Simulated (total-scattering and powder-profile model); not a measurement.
# How far must one measure? G(r) of Mg₂BO₃F and the range of Q

Mg₂BO₃F in the orthorhombic space group Pnma, a = 9.330 Å, b = 3.098 Å and c = 9.390 Å. G(r) was computed from the structure for X-rays, with the data cut at Q = 8, 25 and 35 Å⁻¹.

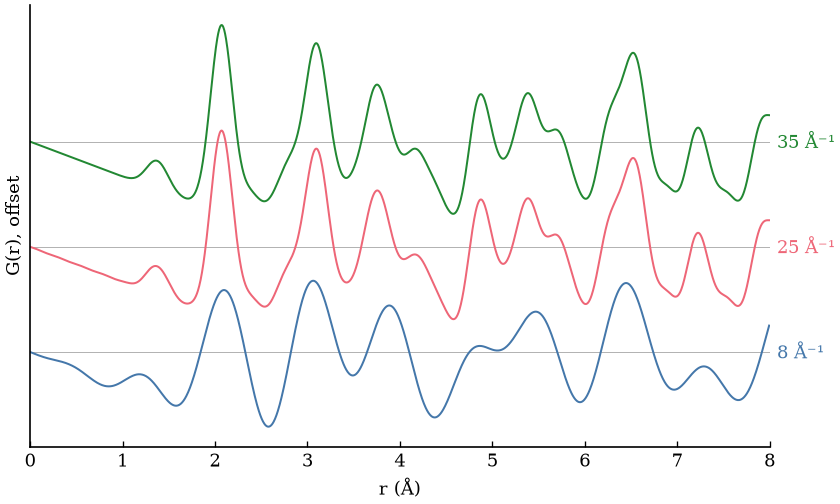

Two distances can be told apart only if they differ by about π/Q_max, which is 0.39 Å at 8 Å⁻¹ and 0.09 Å at 35 Å⁻¹. Thermal motion sets another limit: the pairs at the first distance alone give a peak about 0.28 Å wide, however far the data go. The cut also leaves ripples around every peak, with a period of about 2π/Q_max, 0.79 Å in the lowest curve. They are no distances, though they look like small peaks.
